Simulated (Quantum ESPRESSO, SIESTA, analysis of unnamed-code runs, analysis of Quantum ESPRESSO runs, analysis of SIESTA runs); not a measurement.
# Levels of P_Si in SiC (F-43m), rung by rung (SIESTA and Quantum ESPRESSO), part 3 of 3

Question: at which Fermi levels does P_Si in SiC (F-43m) change its charge, and how much of the answer depends on the basis and the program? The model is a cell of 54 host atoms with 1 Si taken out and 1 P put in.

SIESTA and Quantum ESPRESSO ; SIESTA numerical-orbital DFT, PBEsol, DZP basis, PseudoDojo 0.4.1 potentials converted to PSML; charged supercells in a uniform background, point-charge correction with alignment at far sites.

So far. Step 2 (Band edges): The gap at this level is 1.23 eV. Step 3 (Relaxing each charge state): Against the host's sites the lattice moves most at charge 0 (0.06 Å); the smallest move among the states is 0.06 Å.

## Step 4: Corrections and levels

A charged cell interacts with its images and the background. The point-charge term, screened by the static dielectric constant, takes that out, and the potential far from the defect is aligned with the host's. Chemical potentials: C (diamond), P (black phosphorus) and Si (diamond), run alike.

By state, in eV; the first energy still holds the atoms taken out or put in:

| charge | moment (μB) | energy over the host, electrons at the valence top | point-charge term | potential shift at far sites | its spread | correction |
| --- | --- | --- | --- | --- | --- | --- |
| 0 | 1 | -71.796 | 0.000 | - | - | 0.000 |
| +1 | 0 | -73.618 | 0.241 | 0.023 | 0.009 | 0.264 |

Potentials at atomic sites for charge +1, some of the atoms; distances and the model charge refer to the site on which the defect was built:

| atom | distance from that site (Å) | potential less the host's (eV) | point-charge model (eV) |
| --- | --- | --- | --- |
| C18 | 1.835 | -0.392 | -0.288 |
| Si13 | 3.097 | 0.002 | -0.014 |
| Si47 | 3.102 | 0.001 | -0.014 |
| Si53 | 3.106 | 0.000 | -0.013 |
| C6 | 3.629 | 0.034 | 0.036 |
| C4 | 3.633 | 0.038 | 0.036 |
| Si3 | 4.383 | 0.145 | 0.081 |
| C50 | 4.766 | 0.079 | 0.067 |
| Si15 | 5.351 | 0.105 | 0.081 |
| Si19 | 5.358 | 0.117 | 0.081 |
| C10 | 5.682 | 0.114 | 0.084 |

Over the charge states the far sites scatter by a standard deviation of up to 0.01 eV about the model once its mean shift is taken off, which is the uncertainty of the alignment.

Limit set by the element alone; other compounds of these elements are not counted. Chemical potentials from the elements' reference states: C 0.00 eV, Si -0.50 eV, P 0.00 eV. Formation energies (C-rich), with the Fermi level at the valence top and at the conduction bottom (gap 1.23 eV):

| charge | at valence top (eV) | at conduction bottom (eV) | correction included (eV) |
| --- | --- | --- | --- |
| +1 | -0.72 | 0.51 | 0.26 |
| 0 | 0.83 | 0.83 | 0.00 |

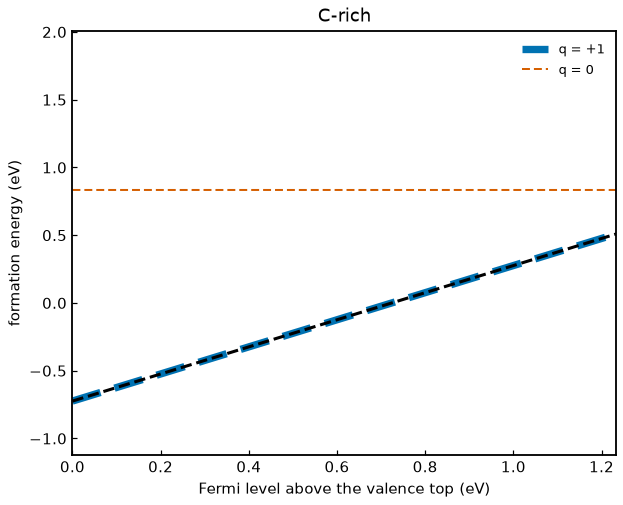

Formation energy against Fermi level; the thick line follows the lowest charge state.

Limit set by the element alone; other compounds of these elements are not counted. Chemical potentials from the elements' reference states: Si 0.00 eV, C -0.50 eV, P 0.00 eV. Formation energy by charge state (Si-rich; gap 1.23 eV):

| charge | at valence top (eV) | at conduction bottom (eV) | correction included (eV) |
| --- | --- | --- | --- |
| +1 | -0.22 | 1.01 | 0.26 |
| 0 | 1.33 | 1.33 | 0.00 |

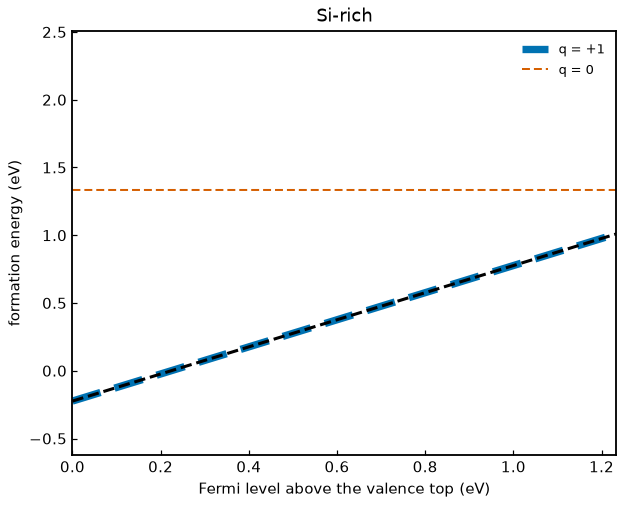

Formation energy against Fermi level; the thick line follows the lowest charge state.

So at this level: (+1/0) at 1.56 eV (1.82 without the correction), in a gap of 1.23 eV. (+1/0) lies outside the gap, so the charge beyond is not the lowest at any Fermi level in the gap, within the error of the correction.

## Step 5: Quantum ESPRESSO, plane waves, PBEsol, 2×2×2

The same functional and the same PseudoDojo potentials in plane waves, on the same structures: what changes is the basis alone.

pw.in

```
&CONTROL
  calculation = 'scf'
  prefix = 'pwscf'
  outdir = './tmp'
  pseudo_dir = './pseudo'
  tprnfor = .true.
  disk_io = 'low'
/
&SYSTEM
  ibrav = 0
  nat = 54
  ntyp = 3
  ecutwfc = 82
  nbnd = 112
  occupations = 'smearing'
  smearing = 'fd'
  degauss = 0.00073499
  tot_charge = 1
  nosym = .true.
/
&ELECTRONS
  conv_thr = 5d-08
  electron_maxstep = 100
  mixing_beta = 0.5
/
ATOMIC_SPECIES
Si    28.0850 Si.upf
C     12.0110 C.upf
P     30.9738 P.upf
CELL_PARAMETERS angstrom
   0.0000030000    6.5644080000    6.5644080000
   6.5644080000    0.0000030000    6.5644080000
   6.5644080000    6.5644080000    0.0000030000
ATOMIC_POSITIONS crystal
Si     0.0001356557    0.0008495056   -0.0003081012
C      0.0837906291    0.0838118039    0.0827727150
[... 14 atom lines left out ...]
Si     0.0016264236    0.6652859632    0.6642479407
C      0.0912637354    0.7477730459    0.7468264254
[... 11 atom lines left out ...]
C      0.4144522040    0.4242800559    0.7477997046
[... 3 atom lines left out ...]
C      0.4144816052    0.7475795783    0.4236563895
P      0.3337935426    0.6667806145    0.6661909190
C      0.4150715314    0.7474314330    0.7467646552
[... 17 atom lines left out ...]
C      0.7508528381    0.7500122440    0.7494594140
K_POINTS automatic
2 2 2 1 1 1
```

pp_potential.in

```
&INPUTPP
  prefix = 'pwscf'
  outdir = './tmp'
  filplot = 'potential.dat'
  plot_num = 11
/
&PLOT
  nfile = 1
  filepp(1) = 'potential.dat'
  iflag = 3
  output_format = 6
  fileout = 'potential.cube'
/
```

On the command line:

```bash
$ OMP_NUM_THREADS=1 pw.x -in pw.in > pw.out
$ OMP_NUM_THREADS=1 pp.x -in pp_potential.in > pp_potential.out
```

The program printed:

```text
This program is part of the open-source Quantum ESPRESSO suite
     for quantum simulation of materials; please cite
         "P. Giannozzi et al., J. Phys.:Condens. Matter 21 395502 (2009);
         "P. Giannozzi et al., J. Phys.:Condens. Matter 29 465901 (2017);
         "P. Giannozzi et al., J. Chem. Phys. 152 154105 (2020);
          URL
     in publications or presentations arising from this work. More details at

     Subspace diagonalization in iterative solution of the eigenvalue problem:
     a serial algorithm will be used

     G-vector sticks info
     --------------------
     sticks:   dense  smooth     PW     G-vecs:    dense   smooth      PW
     Sum        6961    6961   1813               383135   383135   51253

     Using Slab Decomposition

     bravais-lattice index     =            0
     lattice parameter (alat)  =      17.5432  a.u.
     unit-cell volume          =    3817.7985 (a.u.)^3
     number of atoms/cell      =           54
     number of atomic types    =            3
     number of electrons       =       216.00
     number of Kohn-Sham states=          112
     kinetic-energy cutoff     =      82.0000  Ry
     charge density cutoff     =     328.0000  Ry
     scf convergence threshold =      5.0E-08
     mixing beta               =       0.5000
     number of iterations used =            8  plain     mixing
     Exchange-correlation= PBESOL
                           (   1   4  10   8   0   0   0)

     celldm(1)=  17.543225  celldm(2)=   0.000000  celldm(3)=   0.000000
     celldm(4)=   0.000000  celldm(5)=   0.000000  celldm(6)=   0.000000

     crystal axes: (cart. coord. in units of alat)
               a(1) = (   0.000000   0.707107   0.707107 )
               a(2) = (   0.707107   0.000000   0.707107 )
               a(3) = (   0.707107   0.707107   0.000000 )

     reciprocal axes: (cart. coord. in units 2 pi/alat)
               b(1) = ( -0.707107  0.707107  0.707107 )
               b(2) = (  0.707107 -0.707107  0.707107 )
               b(3) = (  0.707107  0.707107 -0.707107 )

     PseudoPot. # 1 for Si read from file:
     Si.upf
     Pseudo is Norm-conserving + core correction, Zval =  4.0
     Generated using ONCVPSP code by D. R. Hamann
     Using radial grid of 1510 points,  6 beta functions with:
                l(1) =   0
                l(2) =   0
                l(3) =   1
                l(4) =   1
                l(5) =   2
                l(6) =   2

     PseudoPot. # 2 for C  read from file:
     C.upf
     Pseudo is Norm-conserving + core correction, Zval =  4.0
     Generated using ONCVPSP code by D. R. Hamann
     Using radial grid of 1248 points,  4 beta functions with:
[...]
PseudoPot. # 3 for P  read from file:
     P.upf
     Pseudo is Norm-conserving + core correction, Zval =  5.0
     Generated using ONCVPSP code by D. R. Hamann
     Using radial grid of 1298 points,  6 beta functions with:
[...]
l(4) =   1
                l(5) =   2
                l(6) =   2

     atomic species   valence    mass     pseudopotential
     Si                4.00    28.08500     Si( 1.00)
     C                 4.00    12.01100     C ( 1.00)
     P                 5.00    30.97380     P ( 1.00)

     No symmetry found

   Cartesian axes

     site n.     atom                  positions (alat units)
         1        Si     tau(   1) = (   0.0003828  -0.0001219   0.0006966  )
         2        C      tau(   2) = (   0.1177931   0.1177781   0.1185128  )
         3        Si     tau(   3) = (   0.2352593   0.2350245   0.0002543  )
         4        C      tau(   4) = (   0.3536131   0.3529903   0.1177097  )
         5        Si     tau(   5) = (   0.4720252   0.4706253   0.0019559  )
         6        C      tau(   6) = (   0.5891535   0.5892663   0.1182070  )
         7        Si     tau(   7) = (   0.2357360   0.0003050   0.2360584  )
[...]
total energy              =    -559.89105870 Ry
     estimated scf accuracy    <       0.42449668 Ry

     iteration #  3     ecut=    82.00 Ry     beta= 0.50
     Davidson diagonalization with overlap
     ethr =  1.97E-04,  avg # of iterations =  7.0

     total energy              =    -559.90326322 Ry
     estimated scf accuracy    <       0.13177453 Ry

     iteration #  4     ecut=    82.00 Ry     beta= 0.50
     Davidson diagonalization with overlap
     ethr =  6.10E-05,  avg # of iterations =  6.0

     total energy              =    -559.91825392 Ry
     estimated scf accuracy    <       0.02291168 Ry

     iteration #  5     ecut=    82.00 Ry     beta= 0.50
     Davidson diagonalization with overlap
     ethr =  1.06E-05,  avg # of iterations =  4.5

     total energy              =    -559.92047208 Ry
     estimated scf accuracy    <       0.01195028 Ry

     iteration #  6     ecut=    82.00 Ry     beta= 0.50
     Davidson diagonalization with overlap
     ethr =  5.53E-06,  avg # of iterations =  5.8

     total energy              =    -559.91952979 Ry
     estimated scf accuracy    <       0.00221193 Ry

[...]
total energy              =    -559.92052655 Ry
[...]
total energy              =    -559.92074610 Ry
[...]
total energy              =    -559.92093370 Ry
[...]
iteration # 10     ecut=    82.00 Ry     beta= 0.50
     Davidson diagonalization with overlap
     ethr =  9.34E-10,  avg # of iterations =  8.8

     total energy              =    -559.92094236 Ry
     estimated scf accuracy    <       0.00001785 Ry

     iteration # 11     ecut=    82.00 Ry     beta= 0.50
     Davidson diagonalization with overlap
     ethr =  9.34E-10,  avg # of iterations =  3.0

     total energy              =    -559.92094343 Ry
     estimated scf accuracy    <       0.00000150 Ry

     iteration # 12     ecut=    82.00 Ry     beta= 0.50
     Davidson diagonalization with overlap
     ethr =  6.94E-10,  avg # of iterations =  2.0

     End of self-consistent calculation

          k = 0.1768 0.1768 0.1768 ( 47834 PWs)   bands (ev):

    -6.2762  -5.2659  -4.6124  -4.1723  -4.1719  -3.9055  -3.8067  -3.8061
    -3.6488  -3.5318  -3.5314  -3.0908  -2.6381  -2.5432  -2.5425  -2.3272
    -2.1485  -2.1480  -1.5553  -1.5539  -1.5438  -1.3814  -1.3406  -1.3401
    -1.2697  -1.1660  -1.1655   0.8884   1.5216   1.9216   1.9238   1.9865
     2.0613   2.0621   2.1071   2.1104   2.1142   2.3018   2.3044   2.3377
     2.6000   2.6005   2.6300   3.2201   3.2928   3.2936   3.5329   3.6354
[...]
k =-0.1768-0.1768 0.5303 ( 47855 PWs)   bands (ev):

[...]
k =-0.1768 0.5303-0.1768 ( 47855 PWs)   bands (ev):

[...]
k =-0.5303 0.1768 0.1768 ( 47855 PWs)   bands (ev):

[...]
7.3409   7.3526   7.4509   7.4688   7.5824   7.6756   7.7471   7.7601
     7.8202   7.8452   7.8632   7.9106   8.0269   8.0710   8.4734   8.5137
     8.5406   8.6327   8.8649   9.0760  11.0047  12.1968  12.2143  12.7154

     the Fermi energy is    10.4178 ev

!    total energy              =    -559.92094391 Ry
     estimated scf accuracy    <       0.00000001 Ry
     smearing contrib. (-TS)   =       0.00000000 Ry
     internal energy E=F+TS    =    -559.92094391 Ry

     The total energy is F=E-TS. E is the sum of the following terms:
     one-electron contribution =     147.57823051 Ry
     hartree contribution      =      62.55649667 Ry
     xc contribution           =    -202.21691509 Ry
     ewald contribution        =    -567.83875600 Ry

     convergence has been achieved in  12 iterations

     Forces acting on atoms (cartesian axes, Ry/au):

     atom    1 type  1   force =     0.00023227    0.00036117   -0.00046526
     atom    2 type  2   force =    -0.00034531    0.00032609   -0.00056075
     atom    3 type  1   force =     0.00044347    0.00005147    0.00026952
     atom    4 type  2   force =    -0.00032217    0.00070426    0.00100840
     atom    5 type  1   force =     0.00016333   -0.00023345    0.00120941
     atom    6 type  2   force =     0.00034464    0.00006434    0.00016397
[...]
atom   52 type  2   force =     0.00036530    0.00054359   -0.00027469
     atom   53 type  1   force =    -0.00007437    0.00095022    0.00059109
     atom   54 type  2   force =     0.00111650   -0.00010226   -0.00010132

     Total force =     0.009363     Total SCF correction =     0.000109

=------------------------------------------------------------------------------=
   JOB DONE.
=------------------------------------------------------------------------------=
```

On the kept structures the largest force at this level is 0.09 eV/Å, so they are close to rest here too.

At charge 0 filled and empty levels, counted over both spins and all k-points, touch or overlap: the last carrier shares a level or a band, or the held moment keeps an electron of one spin above an empty level of the other.

By state, in eV; the first energy still holds the atoms taken out or put in:

| charge | moment (μB) | energy over the host, electrons at the valence top | point-charge term | potential shift at far sites | its spread | correction |
| --- | --- | --- | --- | --- | --- | --- |
| 0 | 1 | -71.771 | 0.000 | - | - | 0.000 |
| +1 | 0 | -73.601 | 0.241 | 0.014 | 0.008 | 0.255 |

Against the first level the gap goes from 1.23 to 1.25 eV, and the level that moves most, (+1/0), from 1.56 to 1.58 eV.

## Step 6: Side by side

Gap and levels in eV, each above its own valence top:

| level of method | gap | (+1/0) | runs |
| --- | --- | --- | --- |
| SIESTA, PBEsol, DZP, 2×2×2 | 1.23 | 1.56 | relaxations |
| Quantum ESPRESSO, plane waves, PBEsol, 2×2×2 | 1.25 | 1.58 | single points |

Values below zero or above the gap of their row lie outside the gap.

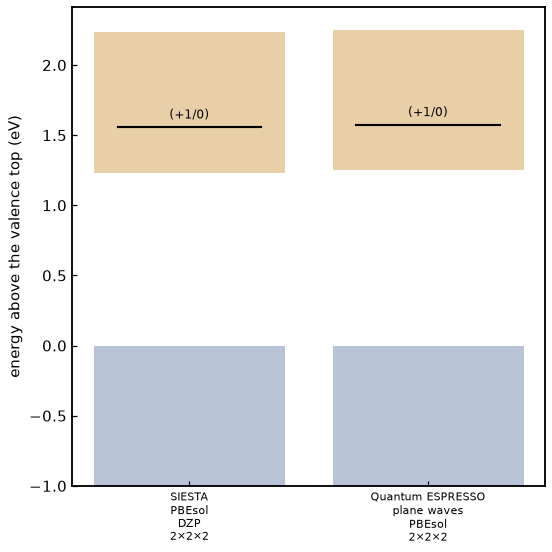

Transition levels between the valence band (below) and the conduction band (above), by level of method.

## Step 7: What came out

```
gap of the host (SIESTA, PBEsol)                            : 1.23 eV
largest difference in a level, orbitals against plane waves : 0.02 eV
difference in the gap, orbitals less plane waves            : -0.02 eV
```

In words: At the level trusted most (SIESTA, PBEsol, DZP, 2×2×2) no transition falls inside the gap of 1.23 eV: charge +1 is lowest across it. Orbitals and plane waves agree on the levels within 0.02 eV ((+1/0) differs most) and on the gap within 0.02 eV, so the orbital basis serves for these levels. Of the charges placed (0 and +1), +1 is the lowest from 0.02 eV above the valence top to 0.02 eV below the conduction bottom, a gap of 1.23 eV. (+1/0) reaches a band edge before or after the correction; the carrier may then sit in a band, where the point-charge correction doesn't apply and the value depends on how these k-points fill the band, which is not corrected here. Only the charges 0 and +1 were placed; others may be stable too. Compounds of P with the host's elements are not counted; they lower the chemical potential of the dopant and raise these formation energies. Limits: PBEsol makes the gap too small and tends to spread out bound carriers.

Computed beside measured:

```
                         quantity  measured  PBEsol PseudoDojo, SIESTA  PBEsol PseudoDojo, Quantum ESPRESSO
band gap (gap on the k-mesh) (eV)       2.4            1.23 (-1.17 eV)                      1.25 (-1.15 eV)
```

Measured values from pmc:7200658 (2020).

Verdict: For the band gap, of the levels listed nearest comes PBEsol PseudoDojo, Quantum ESPRESSO (-1.15 eV) and farthest PBEsol PseudoDojo, SIESTA (-1.17 eV). Local and semilocal functionals usually give gaps below the measured ones. The computed gap is read on a k-mesh, which can miss the band edges. Zero-point and thermal motion shift the measured gap.

[Logs are printed without paths, hosts, clocks, repeated set-up lines and the standing remarks that a program may print on its own settings, such as how far it seeks lower states.]

[Hosts, paths, dates, database ids (printed as entryN), source tags and the programs' standing remarks are cut or masked in the printed files.]

[For some hosts the program warned that the k-mesh of the response run may be too coarse for force constants and the static dielectric constant; such warnings are not shown here.]

[Charge tables in the logs are Mulliken or Hirshfeld populations, whose sizes and signs can differ; where basis functions stand at a vacancy, SIESTA counts their charge against the missing atom's valence.]

[In relaxation paths of CP2K, step 0 can be the structure after the first move, since the trajectory file begins there, and the last row can be the final structure solved once more.]

[This study's Quantum ESPRESSO runs used version 7.5.]
